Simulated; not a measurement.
# TiO: geometry relaxation (part 1 of 3)

System: TiO (slab, 20 atoms in the cell).
Method: DFT PBE, scalar-relativistic, plane waves, PAW, no spin polarisation.

The structure derives from an entry of the Crystallography Open Database. It belongs to a series of runs on one base structure; here: (0 0 1) slab, atoms relaxed.

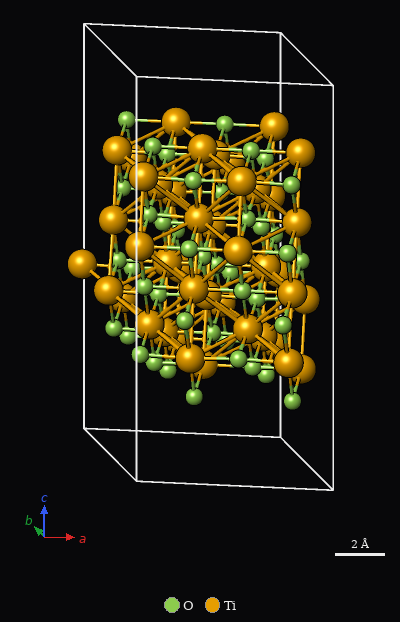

*The input geometry (ball-and-stick view of the 2 × 2 repeat of the cell, with the vacuum cut short, seen slightly off an axis). An atom can appear more than once, as a periodic image.*

## Input
```yaml
crystal:
  lattice:
    - [4.1658779103, 0.0, 0.0]
    - [-2.0829389551, 4.6634561212, 0.0]
    - [0.0, 0.0, 25.216368676]
  atoms:
    - { symbol: O, position: [0.6867031258, 0.3734062517, 0.2974258545] }
    - { symbol: O, position: [0.3908178153, 0.7816356306, 0.3347035584] }
    - { symbol: Ti, position: [0.8812129483, 0.7624258966, 0.3357642582] }
    - { symbol: Ti, position: [0.5984228386, 0.1968456773, 0.3693660497] }
    - { symbol: O, position: [0.0795330653, 0.1590661305, 0.373555298] }
    - { symbol: Ti, position: [0.2800546887, 0.5601093775, 0.4080323532] }
    - { symbol: O, position: [0.4805763122, 0.9611526244, 0.4425094084] }
    - { symbol: Ti, position: [0.9616865388, 0.9233730777, 0.4466986567] }
    - { symbol: Ti, position: [0.6788964292, 0.3577928584, 0.4803004482] }
    - { symbol: O, position: [0.1692915622, 0.3385831243, 0.481361148] }
    - { symbol: O, position: [0.8734062517, 0.7468125033, 0.518638852] }
    - { symbol: O, position: [0.5775209411, 0.1550418823, 0.5559165559] }
    - { symbol: Ti, position: [0.0679160741, 0.1358321482, 0.5569772557] }
    - { symbol: Ti, position: [0.7851259645, 0.5702519289, 0.5905790472] }
    - { symbol: O, position: [0.2662361911, 0.5324723822, 0.5947682955] }
    - { symbol: Ti, position: [0.4667578146, 0.9335156291, 0.6292453507] }
    - { symbol: O, position: [0.667279438, 0.3345588761, 0.6637224059] }
    - { symbol: Ti, position: [0.1483896647, 0.2967793293, 0.6679116542] }
    - { symbol: Ti, position: [0.865599555, 0.73119911, 0.7015134457] }
    - { symbol: O, position: [0.355994688, 0.711989376, 0.7025741455] }
basis:
  ecutwfc: 420
kpoints:
  mp_grid: { grid: [9, 8, 1] }
hamiltonian:
  xc: pbe
scf:
  occupations: { method: gaussian, width: 0.1 }
output:
  forces: true
  eigenvalues: true
  write_density: true
  write_potential: true
  elf: true
  volumetric_format: npy
relax:
  adjacent_minimum: "off"
  f_tol: 0.02
  max_steps: 60
efield:
  axis: 3
  dipole_correction: true
  ramp_width: 0.04
```

Hardware: 2 threads of Arm Neoverse V1, 24 GiB of memory available, shared host.

Command:
```bash
dft run input.yaml --threads 2 --pin off --max-ram 5120MiB --backend cpu --events-out ev --progress --plain --runs-dir out
```

## Log
```
Warning: crystal.symmetry: narrowed to the stabiliser of the k-point mesh — unitary ops 2 → 1; excluded 1 operation that carries a point of the 9×8×1 mesh (shift [0, 0, 0]) off the mesh (the run samples exactly the mesh kpoints.mp_grid names, as under crystal.symmetry.detect: false, and its converged state has the mesh's symmetry, not the crystal's; ε∞, the Born charges and the force constants of a linear response (`dielectric:` by the response, `phonons.method: dfpt`) are averaged over those of the crystal's operations that the state keeps within a tolerance, where `mesh_tensors`, `unaveraged_element` or `gamma_mean_max_change_ev_ang2` stands beside them; a row that `dielectric.field_direction` solves alone is averaged likewise, with nothing beside; a Γ-centred mesh of equal divisions is mapped onto itself by every operation and keeps the whole group, as does a half-shifted one under kpoints.further_shifts: images)
Engine: dft, aarch64-unknown-linux-gnu
Pseudopotentials: kind: paw
Pseudopotential: O, paw, valence charge 6, recommended cutoff 420 eV (normal), O.paw
Pseudopotential: Ti, paw, valence charge 12, recommended cutoff 420 eV (normal), Ti.paw
Functional definition: PBE
  parameter kappa = 0.804
  parameter beta = 0.06672455060314922
  exchange = pbe_x(kappa = kappa, mu = beta*pi^2/3)
  correlation = pbe_c(beta = beta)
Crystal: 20 atoms, lattice volume = 489.888 Å³
Basis set: ecut = 420 eV, 9529 PW (Γ), exchange–correlation on 60×72×360 points (8 copies of the dense FFT grid, shifted against one another)
Bands: 110, of which v1, the nominal top of the filled ones, is band 90 counted from 1 (89 counted from 0)
Symmetry: 1 space group operations
k-points: 37 of 72 (time reversal used)
Non-local potential: O, projectors of the file, l = 0: 2, l = 1: 2, l = 2: 1
Non-local potential: Ti, projectors of the file, l = 0: 3, l = 1: 2, l = 2: 3, l = 3: 1
PAW form: soft (Blöchl's): semilocal exchange-correlation on the pseudo side does not see the compensation charge
PAW one-centre angular grid: O, 110 points (default); XC on 64 Gauss nodes
PAW one-centre angular grid: Ti, 590 points (default); XC on 64 Gauss nodes
Initial density: superposition of atomic densities (neutral atoms: chi_scale 0, normalization atom), corrected by the library's trained network
Initial wavefunctions: pseudopotential atomic-orbital guess
Functional: x = pbe(κ = 0.804, μ = 0.2195149727645171), c = pbe(β = 0.06672455060314922)
SCF iter   1: F=—  HF=-30692.410279 eV  |F-HF|=—  |Δ(HF+E_count)|=         —  Δρ=1.48e-2  dr2=6.04e0  ethr=1.77e-3  p=0.293 e·Å  D=1.08e-1 V/Å  ΔV_dip=-2.73 eV  dr2_dipole=2.01e0  V_vac-E_F(+/−)=3.16/5.88 eV  ⟨swp⟩=7.1  Hψ=17509  notcnv=0
efield: sawtooth ramp at fractional position 0.9800 (placed from the atoms, in the widest stretch of the axis that holds none; the zero of the levels goes with the place), width 0.0400; the density the first Hamiltonian is built on has a dipole p = 0.293 e·Å; the dipole correction subtracts the counter field D = 1.08e-1 V/Å, which shifts the + side's vacuum level by -2.73 eV against the − side's; the planar-averaged density in the ramp window peaks in size at 2.2e-5 e/Å³
preconditioner: auto → LDOS  [metal: Δε(μ)=0.017 eV  Ē_g=8.874 eV  σ=0.100 eV  W_gap=0.09  n_scr=100 (ndim 8)  ℏωp=16.8 eV  f_vac=0.518  D(μ)=8.49/eV (n_scr^D=52)  β→1.0]
SCF iter   2: F=—  HF=-30692.713953 eV  |F-HF|=—  |Δ(HF+E_count)|=   3.04e-1  Δρ=2.41e-2  dr2=9.70e0  ethr=1.77e-3  p=0.281 e·Å  D=1.04e-1 V/Å  ΔV_dip=-2.62 eV  dr2_dipole=2.15e0  V_vac-E_F(+/−)=2.97/5.59 eV  ⟨swp⟩=2.6  Hψ=6404  notcnv=0  defer=382
SCF iter   3: F=—  HF=-30692.252458 eV  |F-HF|=—  |Δ(HF+E_count)|=   4.61e-1  Δρ=9.55e-3  dr2=8.98e-1  ethr=1.77e-3  p=0.284 e·Å  D=1.05e-1 V/Å  ΔV_dip=-2.65 eV  dr2_dipole=1.45e-3  V_vac-E_F(+/−)=3.04/5.68 eV  ⟨swp⟩=2.2  Hψ=4439  notcnv=0  defer=382
SCF iter   4: F=—  HF=-30692.195165 eV  |F-HF|=—  |Δ(HF+E_count)|=   5.73e-2  Δρ=3.55e-3  dr2=1.58e-1  ethr=4.99e-4  p=0.290 e·Å  D=1.07e-1 V/Å  ΔV_dip=-2.70 eV  dr2_dipole=2.12e-2  V_vac-E_F(+/−)=3.05/5.75 eV  ⟨swp⟩=2.1  Hψ=5485  notcnv=0  defer=384
SCF iter   5: F=—  HF=-30692.187518 eV  |F-HF|=—  |Δ(HF+E_count)|=   7.65e-3  Δρ=7.33e-4  dr2=1.45e-2  ethr=8.78e-5  p=0.289 e·Å  D=1.07e-1 V/Å  ΔV_dip=-2.70 eV  dr2_dipole=4.75e-3  V_vac-E_F(+/−)=3.05/5.74 eV  ⟨swp⟩=2.0  Hψ=4468  notcnv=0  defer=384
SCF iter   6: F=—  HF=-30692.187100 eV  |F-HF|=—  |Δ(HF+E_count)|=   4.18e-4  Δρ=3.06e-4  dr2=1.88e-3  ethr=8.07e-6  p=0.289 e·Å  D=1.07e-1 V/Å  ΔV_dip=-2.69 eV  dr2_dipole=6.74e-4  V_vac-E_F(+/−)=3.04/5.73 eV  ⟨swp⟩=2.0  Hψ=5013  notcnv=0  defer=384
SCF iter   7: F=—  HF=-30692.187594 eV  |F-HF|=—  |Δ(HF+E_count)|=   4.94e-4  Δρ=1.21e-4  dr2=2.61e-4  ethr=1.04e-6  p=0.289 e·Å  D=1.07e-1 V/Å  ΔV_dip=-2.69 eV  dr2_dipole=8.22e-5  V_vac-E_F(+/−)=3.04/5.73 eV  ⟨swp⟩=1.8  Hψ=4697  notcnv=0  defer=374
SCF iter   8: F=—  HF=-30692.187619 eV  |F-HF|=—  |Δ(HF+E_count)|=   2.50e-5  Δρ=8.07e-5  dr2=9.35e-5  ethr=1.45e-7  p=0.289 e·Å  D=1.07e-1 V/Å  ΔV_dip=-2.69 eV  dr2_dipole=9.87e-6  V_vac-E_F(+/−)=3.04/5.73 eV  ⟨swp⟩=2.0  Hψ=4917  notcnv=0  defer=374
SCF iter   9: F=-30692.187615 eV  HF=-30692.187618 eV  |F-HF|=2.57e-6  |Δ(HF+E_count)|=   1.04e-6  Δρ=3.12e-5  dr2=7.82e-6  ethr=5.56e-9  p=0.289 e·Å  D=1.07e-1 V/Å  ΔV_dip=-2.69 eV  dr2_dipole=8.50e-9  V_vac-E_F(+/−)=3.04/5.73 eV  ⟨swp⟩=27.4  Hψ=43444  notcnv=0
SCF 1 converged in 9 iterations: F = -30692.187615 eV  dr2 = 7.82e-6
  greatest PAW one-centre occupation: 0.999 electrons in one spin orbital (limit 2), on the Ti atom at site 3 (counted from 0), in its partial waves of l = 0
relax step   1: F+E_penalty+E_count = -30692.18761521 eV  Δ(F+E_penalty+E_count) = +0.000e0 eV  max|allowed force component| = 3.953e0 eV/Å  Δτ_max = 0.0000 Å  (9 SCF iters, dr2 threshold 1.00e-5 eV, accepted)
Initial density: handed on by an earlier stage of this run
Initial wavefunctions: those handed on with the density
iter 1 solved again at ethr=1.90e-3 eV; its pass at ethr=3.10e-3 eV (dr2=3.41e0 eV) is discarded
SCF iter   1: F=—  HF=-30693.209147 eV  |F-HF|=—  |Δ(HF+E_count)|=         —  Δρ=9.85e-3  dr2=3.33e0  ethr=1.90e-3  p=0.289 e·Å  D=1.07e-1 V/Å  ΔV_dip=-2.69 eV  dr2_dipole=1.23e0  V_vac-E_F(+/−)=2.99/5.68 eV  ⟨swp⟩=1.0  Hψ=12507  notcnv=0  defer=409
efield: sawtooth ramp at fractional position 0.9800 (handed on by an earlier solve), width 0.0400; the density the first Hamiltonian is built on has a dipole p = 0.289 e·Å; the dipole correction subtracts the counter field D = 1.07e-1 V/Å, which shifts the + side's vacuum level by -2.69 eV against the − side's; the planar-averaged density in the ramp window peaks in size at 5.5e-6 e/Å³
preconditioner: auto → LDOS  [metal: Δε(μ)=0.021 eV  Ē_g=8.974 eV  σ=0.100 eV  W_gap=0.12  n_scr=100 (ndim 8)  ℏωp=16.8 eV  f_vac=0.520  D(μ)=7.27/eV (n_scr^D=26)  β→1.0]
SCF iter   2: F=—  HF=-30693.138746 eV  |F-HF|=—  |Δ(HF+E_count)|=   7.04e-2  Δρ=8.17e-3  dr2=2.30e0  ethr=1.85e-3  p=0.093 e·Å  D=3.42e-2 V/Å  ΔV_dip=-0.86 eV  dr2_dipole=9.25e-1  V_vac-E_F(+/−)=2.89/3.76 eV  ⟨swp⟩=3.5  Hψ=7536  notcnv=0  defer=416
SCF iter   3: F=—  HF=-30693.027857 eV  |F-HF|=—  |Δ(HF+E_count)|=   1.11e-1  Δρ=1.98e-3  dr2=4.17e-2  ethr=1.28e-3  p=0.174 e·Å  D=6.43e-2 V/Å  ΔV_dip=-1.62 eV  dr2_dipole=8.92e-3  V_vac-E_F(+/−)=2.93/4.55 eV  ⟨swp⟩=2.6  Hψ=5713  notcnv=0  defer=392
SCF iter   4: F=—  HF=-30693.023262 eV  |F-HF|=—  |Δ(HF+E_count)|=   4.60e-3  Δρ=7.93e-4  dr2=5.85e-3  ethr=2.32e-5  p=0.171 e·Å  D=6.30e-2 V/Å  ΔV_dip=-1.59 eV  dr2_dipole=7.20e-4  V_vac-E_F(+/−)=2.91/4.50 eV  ⟨swp⟩=2.8  Hψ=6280  notcnv=0  defer=389
SCF iter   5: F=—  HF=-30693.023111 eV  |F-HF|=—  |Δ(HF+E_count)|=   1.50e-4  Δρ=2.40e-4  dr2=6.58e-4  ethr=3.25e-6  p=0.171 e·Å  D=6.31e-2 V/Å  ΔV_dip=-1.59 eV  dr2_dipole=5.63e-5  V_vac-E_F(+/−)=2.91/4.50 eV  ⟨swp⟩=2.3  Hψ=5014  notcnv=0  defer=389
SCF iter   6: F=—  HF=-30693.023172 eV  |F-HF|=—  |Δ(HF+E_count)|=   6.05e-5  Δρ=7.90e-5  dr2=1.02e-4  ethr=3.66e-7  p=0.172 e·Å  D=6.34e-2 V/Å  ΔV_dip=-1.60 eV  dr2_dipole=4.02e-5  V_vac-E_F(+/−)=2.91/4.51 eV  ⟨swp⟩=2.1  Hψ=4473  notcnv=0  defer=389
SCF iter   7: F=-30693.023168 eV  HF=-30693.023193 eV  |F-HF|=2.56e-5  |Δ(HF+E_count)|=   2.12e-5  Δρ=4.35e-5  dr2=3.19e-5  ethr=5.56e-8  p=0.172 e·Å  D=6.36e-2 V/Å  ΔV_dip=-1.60 eV  dr2_dipole=7.63e-6  V_vac-E_F(+/−)=2.90/4.51 eV  ⟨swp⟩=28.2  Hψ=46927  notcnv=0
SCF 2 converged in 7 iterations: F = -30693.023168 eV  dr2 = 3.19e-5
[... from here on the iterations of each SCF are left out, up to the last one ...]
  Residual-converged pass: ⟨swp⟩=1.0  Hψ=4219  notcnv=0  max |occ|·‖R‖ = 7.1e-9 eV (tolerance 1.0e-8 eV)  dr2=3.19e-5  dr2_onsite=8.33e-7  max |Δocc| = 1.2e-10
relax step   2: F+E_penalty+E_count = -30693.02316759 eV  Δ(F+E_penalty+E_count) = -8.356e-1 eV  max|allowed force component| = 1.580e0 eV/Å  Δτ_max = 0.1586 Å  (7 SCF iters, dr2 threshold 1.00e-4 eV, accepted)
efield: sawtooth ramp at fractional position 0.9800 (handed on by an earlier solve), width 0.0400; the density the first Hamiltonian is built on has a dipole p = 0.172 e·Å; the dipole correction subtracts the counter field D = 6.36e-2 V/Å, which shifts the + side's vacuum level by -1.60 eV against the − side's; the planar-averaged density in the ramp window peaks in size at 4.8e-6 e/Å³
preconditioner: auto → LDOS  [metal: Δε(μ)=0.023 eV  Ē_g=9.088 eV  σ=0.100 eV  W_gap=0.13  n_scr=100 (ndim 8)  ℏωp=16.8 eV  f_vac=0.526  D(μ)=6.27/eV (n_scr^D=22)  β→1.0]
SCF 3 converged in 6 iterations: F = -30693.212794 eV  dr2 = 3.77e-5
  Residual-converged pass: ⟨swp⟩=1.1  Hψ=4222  notcnv=0  max |occ|·‖R‖ = 7.0e-9 eV (tolerance 1.0e-8 eV)  dr2=3.77e-5  dr2_onsite=1.75e-6  max |Δocc| = 2.7e-10
relax step   3: F+E_penalty+E_count = -30693.21279403 eV  Δ(F+E_penalty+E_count) = -1.896e-1 eV  max|allowed force component| = 8.270e-1 eV/Å  Δτ_max = 0.1387 Å  (6 SCF iters, dr2 threshold 1.00e-4 eV, accepted)
efield: sawtooth ramp at fractional position 0.9800 (handed on by an earlier solve), width 0.0400; the density the first Hamiltonian is built on has a dipole p = 0.131 e·Å; the dipole correction subtracts the counter field D = 4.84e-2 V/Å, which shifts the + side's vacuum level by -1.22 eV against the − side's; the planar-averaged density in the ramp window peaks in size at 5.7e-6 e/Å³
preconditioner: auto → LDOS  [metal: Δε(μ)=0.020 eV  Ē_g=9.082 eV  σ=0.100 eV  W_gap=0.11  n_scr=100 (ndim 8)  ℏωp=16.8 eV  f_vac=0.525  D(μ)=6.32/eV (n_scr^D=22)  β→1.0]
SCF 4 converged in 6 iterations: F = -30693.247505 eV  dr2 = 1.82e-5
  Residual-converged pass: ⟨swp⟩=1.0  Hψ=4219  notcnv=0  max |occ|·‖R‖ = 7.1e-9 eV (tolerance 1.0e-8 eV)  dr2=1.82e-5  dr2_onsite=7.51e-7  max |Δocc| = 4.7e-11
relax step   4: F+E_penalty+E_count = -30693.24750464 eV  Δ(F+E_penalty+E_count) = -3.471e-2 eV  max|allowed force component| = 2.491e-1 eV/Å  Δτ_max = 0.0398 Å  (6 SCF iters, dr2 threshold 1.00e-4 eV, accepted)
efield: sawtooth ramp at fractional position 0.9800 (handed on by an earlier solve), width 0.0400; the density the first Hamiltonian is built on has a dipole p = 0.142 e·Å; the dipole correction subtracts the counter field D = 5.24e-2 V/Å, which shifts the + side's vacuum level by -1.32 eV against the − side's; the planar-averaged density in the ramp window peaks in size at 5.5e-6 e/Å³
preconditioner: auto → LDOS  [metal: Δε(μ)=0.004 eV  Ē_g=9.088 eV  σ=0.100 eV  W_gap=0.02  n_scr=100 (ndim 8)  ℏωp=16.8 eV  f_vac=0.527  D(μ)=6.40/eV (n_scr^D=22)  β→1.0]
SCF 5 converged in 7 iterations: F = -30693.251541 eV  dr2 = 3.84e-6
relax step   5: F+E_penalty+E_count = -30693.25154052 eV  Δ(F+E_penalty+E_count) = -4.036e-3 eV  max|allowed force component| = 1.853e-1 eV/Å  Δτ_max = 0.0418 Å  (7 SCF iters, dr2 threshold 5.63e-6 eV, accepted)
efield: sawtooth ramp at fractional position 0.9800 (handed on by an earlier solve), width 0.0400; the density the first Hamiltonian is built on has a dipole p = 0.154 e·Å; the dipole correction subtracts the counter field D = 5.68e-2 V/Å, which shifts the + side's vacuum level by -1.43 eV against the − side's; the planar-averaged density in the ramp window peaks in size at 5.7e-6 e/Å³
preconditioner: auto → LDOS  [metal: Δε(μ)=0.002 eV  Ē_g=9.087 eV  σ=0.100 eV  W_gap=0.01  n_scr=100 (ndim 8)  ℏωp=16.8 eV  f_vac=0.527  D(μ)=6.28/eV (n_scr^D=22)  β→1.0]
SCF 6 converged in 8 iterations: F = -30693.258468 eV  dr2 = 1.24e-7
relax step   6: F+E_penalty+E_count = -30693.25846782 eV  Δ(F+E_penalty+E_count) = -6.927e-3 eV  max|allowed force component| = 1.218e-1 eV/Å  Δτ_max = 0.0207 Å  (8 SCF iters, dr2 threshold 3.12e-6 eV, accepted)
efield: sawtooth ramp at fractional position 0.9800 (handed on by an earlier solve), width 0.0400; the density the first Hamiltonian is built on has a dipole p = 0.153 e·Å; the dipole correction subtracts the counter field D = 5.66e-2 V/Å, which shifts the + side's vacuum level by -1.43 eV against the − side's; the planar-averaged density in the ramp window peaks in size at 5.5e-6 e/Å³
preconditioner: auto → LDOS  [metal: Δε(μ)=0.005 eV  Ē_g=9.086 eV  σ=0.100 eV  W_gap=0.03  n_scr=100 (ndim 8)  ℏωp=16.8 eV  f_vac=0.527  D(μ)=6.25/eV (n_scr^D=22)  β→1.0]
SCF 7 converged in 5 iterations: F = -30693.259179 eV  dr2 = 5.21e-6
```

The PBE relaxation behind this (20 atoms in its input) needed 32 min on 2 threads of Arm Neoverse V1. The machine was shared, so the time is rough. The program was a development build.
